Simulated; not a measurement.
# Magnetic order in a calculation of MnCuPt₆

MnCuPt₆ (space group Fm3̄m, No. 225). Collinear spins, PBEsol. Red arrows stand for moments up, blue ones for moments down; the arrows' direction in space is only a way to draw them. Other atoms are drawn small. Thin lines mark a cell that repeats in the calculation.

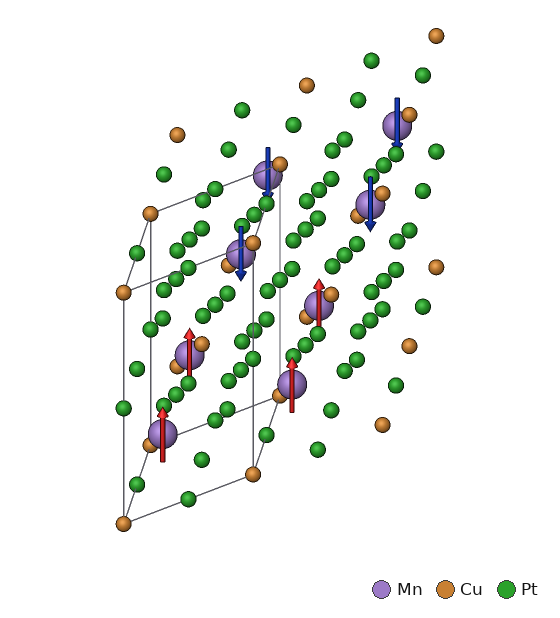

The Mn atoms carry 3.73 μB each, as the program attributes them to the atoms. Counted once each, as many moments point up as down, so the order is antiferromagnetic; the picture shows some atoms more than once. Seen from any one Mn atom, of the 12 Mn at 5.54 Å, 6 are parallel and 6 antiparallel. Whether this order is the lowest in energy takes runs of other orders to tell.

The run (SCF, PBEsol, spin-polarised, MnCuPt6, 16 atoms, k-mesh 8×8×4, cutoff 420 eV) took 79 s on 4 threads of Arm Neoverse V2, shared host.
